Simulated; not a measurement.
# ZnS (F-43m): In_Zn, q = −1, part 2 of 2

Aim: the structure, spin and electronic states of In_Zn in ZnS (F-43m) with charge −1. The model is a cell of 54 host atoms with 1 Zn taken out and 1 In put in.

Plane-wave PAW DFT, r2SCAN; relaxation and single points of a defect supercell at fixed charge in a uniform background.

So far: The starting structure; Relaxation, r2SCAN.

### Step 3. Single point

Level of this step: plane-wave PAW DFT, r2SCAN; single point of a charged defect supercell on the structure relaxed with r2SCAN; PAW set soft_1.

Defect states can disperse in a cell of this size, so the energy is taken again at a 2×2×2 shifted mesh, on the relaxed structure. This run also reports how far each state near the gap is spread.

The sampling is now a 2×2×2 shifted mesh.

Contents of qm1.point/input.yaml:

```yaml
crystal:
  checkpoint: "../qm1.relax.run"
  host: checkpoint
total_charge: -1
basis:
  ecutwfc: 500
  xc_grid: 2
hamiltonian:
  xc: r2scan
  pseudopotentials: { kind: paw, paw: { folder: soft_1 } }
kpoints:
  mp_grid: { grid: [2, 2, 2], shift: [0.5, 0.5, 0.5] }
scf:
  occupations: { method: fermi_dirac, width: 0.01 }
  max_iter: 60
output:
  forces: true
  eigenvalues: true
  charged_corrections:
    epsilon: 6.09
    static_epsilon: 9.21
    defect_position: [0.666667, 0.333333, 0.666667]
  eigenstates: { localisation: true }
  populations: true
  band_densities: [{ bands: [v1, v1] }, { bands: [c1, c1] }]
  write_density: true
  write_potential: true
  volumetric_format: npy
checkpoint:
  read: "../qm1.relax.run"
  write: "../qm1.point.run"
  compress: false
  write_wavefunctions: false
  write_every: 100000
```

Run with:

```
$ dft run input.yaml --threads 4 --pin off --max-ram 15073MiB --backend cpu --events-out ev --progress --plain --runs-dir out
```

Numbers of over 12 decimals in the logs are rounded to 6 here.

Log:

```text
[...]
crystal.checkpoint: the structure is that of <dir>, a `relax` run, at its step 11: its result, under r2scan at a charge of -1 e; 54 atoms read, 0 with a starting moment; crystal.structure_sha256 for this input is
[...]
Crystal: 54 atoms, lattice volume = 1057.178 Å³
Basis set: ecut = 500 eV, 26813 PW (Γ), exchange–correlation on 180×180×180 points (8 copies of the dense FFT grid, shifted against one another)
Bands: 298, of which v1, the nominal top of the filled ones, is band 244 counted from 1 (243 counted from 0)
Symmetry: 1 space group operations
[...]
k-points: 4 of 8 (time reversal used)
[...]
SCF iter   8: F=-116578.738084 eV  HF=-116578.738084 eV  |F-HF|=4.37e-8  |Δ(HF+E_count)|=   2.14e-8  Δρ=2.31e-6  dr2=3.74e-8  dr2_τ=6.63e-10  ethr=2.05e-11  ⟨swp⟩=18.5  Hψ=11923  notcnv=0
SCF 1 converged in 8 iterations: F = -116578.738084 eV  dr2 = 3.74e-8
[...]
SCF converged after 8 iterations
Free energy (F): -116578.738084 eV
[...]
Internal energy: -116578.738084 eV  (E = F + TS)
E sigma→0 (E₀):  -116578.738084 eV
Fermi energy:    8.479596 eV
[...]
--- Forces (eV/Å), atoms counted from 1 ---
  atom   1  Zn     0.03310140     0.01496473     0.03318040
  atom   2  S      0.02208969    -0.01724571     0.02177921
  [... 8 atoms left out ...]
  atom  11  Zn     0.05482079     0.00464200     0.00606232
  [... 10 atoms left out ...]
  atom  22  S     -0.05642361    -0.05627798    -0.05680784
  [... 1 atom left out ...]
  atom  24  S     -0.06495790    -0.06589143    -0.18569748
  [... 3 atoms left out ...]
  atom  28  S     -0.06556361    -0.18581849    -0.06580637
  atom  29  Zn     0.02672711     0.03381910     0.03328688
  [... 10 atoms left out ...]
  atom  40  S     -0.18662390    -0.06559082    -0.06570339
  atom  41  Zn     0.03415459     0.02661569     0.03336733
  [... 1 atom left out ...]
  atom  43  Zn     0.00612343     0.00610823     0.05475010
  [... 1 atom left out ...]
  atom  45  Zn     0.03355761     0.03338238     0.02557472
  [... 1 atom left out ...]
  atom  47  In     0.09721187     0.09661501     0.09385343
  [... 7 atoms left out ...]
  max |Σ_I F_I| component: 3.32e-4 eV/Å
--- Charged-cell corrections in eV (Makov–Payne, q = -1.000 e, ε = 6.090 of the electrons, 9.210 with the ions) ---
[...]
E_corr1          = +0.335193  (monopole, q²α_M/2εL)
  F Makov-Payne    = n/a  (the rows are of the electrons' constant alone; dft place-levels tells what screens the charge)
[...]
--- Band table (eV) ---
[...]
[... further k-points left out ...]
--- Löwdin populations: 54 sites ---
  site symbol       q [e]
     0     Zn     10.6779
     1      S      7.1344
  [... 8 atoms left out ...]
    10     Zn     10.6599
  [... 10 atoms left out ...]
    21      S      7.0049
  [... 1 atom left out ...]
    23      S      6.9784
  [... 3 atoms left out ...]
    27      S      6.9785
    28     Zn     10.6847
  [... 10 atoms left out ...]
    39      S      6.9784
    40     Zn     10.6847
  [... 1 atom left out ...]
    42     Zn     10.6600
  [... 1 atom left out ...]
    44     Zn     10.6847
  [... 1 atom left out ...]
    46     In     13.2451
  [... 7 atoms left out ...]
  spilling = 0.010587 (of n_electrons = 488.000000)
--- Band densities, each state counted as filled ---
  window                                       electrons  max residual (eV)  cut levels
  bands: [v1, v1]                               2.000000             3.0e-9           0
  bands: [c1, c1]                               2.000000             2.7e-4           0
```

Elapsed: 3.2 min, on 4 threads of Arm Neoverse V2, shared host; peak memory 7.2 GiB; 12 min of CPU time.

Under r2SCAN at a 2×2×2 shifted mesh the largest force component on this structure is 0.19 eV/Å, so it isn't at rest in these settings.

From eigenstates.tsv, first k-point; energies on the run's zero. The participation number counts the atoms that a state is spread over, of 54; bands count from 0.

| spin | band | energy (eV) | occupation | participation | largest share on | share |
| --- | --- | --- | --- | --- | --- | --- |
| both | 238 | 5.216 | 2.00 | 20.4 | S22 | 0.16 |
| both | 239 | 5.295 | 2.00 | 32.8 | S40 | 0.08 |
| both | 240 | 5.295 | 2.00 | 32.8 | S28 | 0.09 |
| both | 241 | 5.703 | 2.00 | 29.4 | S2 | 0.08 |
| both | 242 | 5.703 | 2.00 | 29.3 | S28 | 0.09 |
| both | 243 | 7.710 | 2.00 | 6.4 | In47 | 0.34 |
| both | 244 | 8.906 | 0.00 | 51.4 | Zn3 | 0.03 |
| both | 245 | 9.515 | 0.00 | 46.3 | In47 | 0.05 |
| both | 246 | 9.662 | 0.00 | 44.9 | Zn21 | 0.05 |
| both | 247 | 9.857 | 0.00 | 49.8 | Zn43 | 0.03 |
| both | 248 | 9.857 | 0.00 | 49.8 | Zn51 | 0.03 |

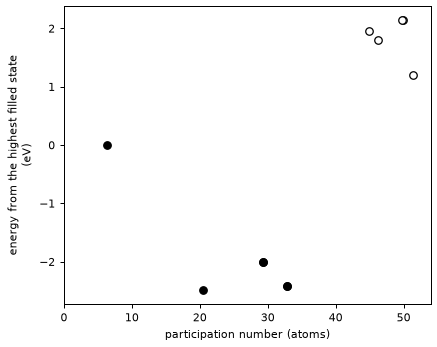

States next to the filling edge at the first k-point: energy against spread. Filled marks are occupied, open marks empty.

Under r2SCAN at the first k-point of a 2×2×2 shifted mesh, the highest filled state is spread over 6 of 54 atoms, and the lowest empty one, 1.20 eV above it, is spread over 51 of 54 atoms.

Valence electrons by atom (Löwdin), nearest atoms first, with the excess over far atoms of the same element, which can also hold differences between inequivalent host sites (the log counts sites from 0):

| atom | distance from the centre (Å) | electrons | excess |
| --- | --- | --- | --- |
| In47 | 1.01 | 13.245 | - |
| S22 | 2.06 | 7.005 | -0.135 |
| S24 | 2.74 | 6.978 | -0.161 |
| S40 | 2.74 | 6.978 | -0.161 |
| S28 | 2.74 | 6.978 | -0.161 |
| Zn41 | 3.69 | 10.685 | 0.006 |
| Zn29 | 3.69 | 10.685 | 0.006 |
| Zn45 | 3.69 | 10.685 | 0.006 |

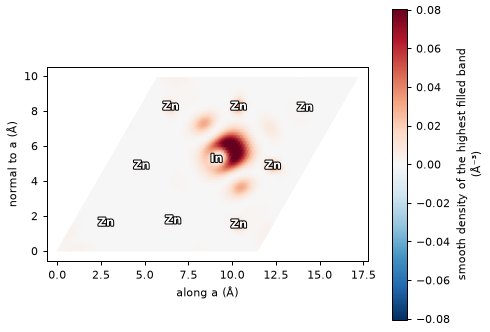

Smooth density of the highest filled band in the ac plane at fractional y = 0.333, through the centre, with atoms of Zn and In within 0.45 Å of it.

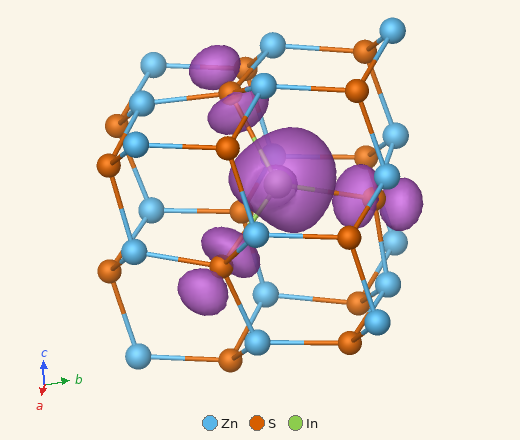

Surfaces of smooth density of the highest filled band = ±0.03 Å⁻³, which hold about 50 % of the integral of its size. The two colours are the two signs. Atoms within 5.5 Å of the centre are drawn.

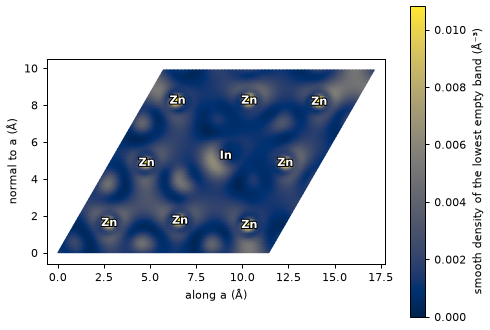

Smooth density of the lowest empty band in the ac plane at fractional y = 0.333, through the centre, with atoms of Zn and In within 0.45 Å of it.

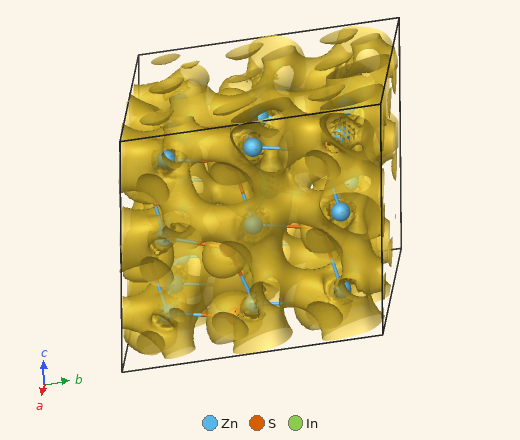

Surface of smooth density of the lowest empty band = 0.0018 Å⁻³, which holds about 70 % of the integral of its size.

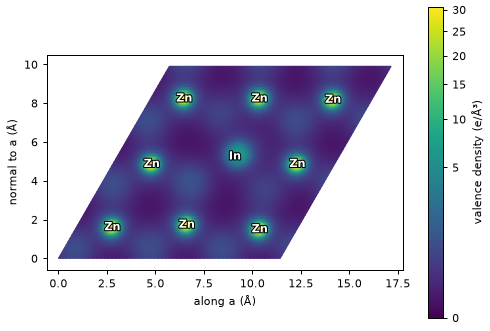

Valence density in the ac plane at fractional y = 0.333, through the centre, with atoms of Zn and In within 0.45 Å of it. It is the smooth field of the valence electrons, not physical close to the nuclei. The colour scale is stretched toward low values.

From the caveats of place-levels on the r2SCAN run of this state at a 2×2×2 shifted mesh, each cut to its opening words:

- charge −1: its alignment with the host at atomic sites is doubtful: the mean over the far sites moves by +0.1463 eV from their farther parts to their nearer, more than [...]

### Step 4. Outcome

```
charge                                                                 : −1
total moment                                                           : none, the run has no spin polarisation
energy gained in the first finished relaxation of this state as set up : 2.00 eV, from the randomly displaced start
largest displacement from the ideal sites                              : 1.01 Å
neighbours of In47                                                     : S 2.63, S 2.63, S 2.63, Zn 3.06, Zn 3.06, Zn 3.06, S 3.07 Å
move of In47 off its site                                              : 1.01 Å
highest filled state at the first k-point                              : spread over 6 of 54 atoms
lowest empty state at the first k-point                                : 1.20 eV above it, spread over 51 of 54 atoms
```

In words: At charge −1 the cell relaxes by 2.00 eV from its start (a figure that depends in part on that start) in its first finished relaxation; after the last one (r2SCAN) atoms stand up to 1.01 Å from the ideal sites; at the first k-point the highest filled state is spread over 6 of 54 atoms and the lowest empty one lies 1.20 eV above it. place-levels (r2SCAN) holds charge −1 at 0 μB, and puts (0/−1) at 2.84 eV above the valence top, with a gap of 2.70 eV. The energy fell by 1.997 eV from the randomly displaced start; against the sites as typed, In47 ends farthest off, by 1.01 Å. In47 ends 1.01 Å from where it was put, so the defect's name tells the start alone. Against a neutral run at the same places, place-levels reads the difference in charge as narrow (1.32 Å where it is widest against the cell, wide from 1.62 Å); the carrier so read can be that of either run. Limits: r2SCAN makes the gap too small and tends to spread out bound carriers; spin–orbit coupling, which can matter with heavy atoms, is left out; force components of up to 0.19 eV/Å remain in a run at the final settings.

[Logs are printed without paths, hosts, clocks, repeated set-up lines and the standing remarks that a program may print on its own settings, such as how far it seeks lower states.]

[Hosts, paths, dates, database ids (printed as entryN), source tags and the programs' standing remarks are cut or masked in the printed files.]

[A defect's name tells the site on which it was built; relaxed atoms can leave that site.]

[For some hosts the program warned that the k-mesh of the response run may be too coarse for force constants and the static dielectric constant; such warnings are not shown here.]
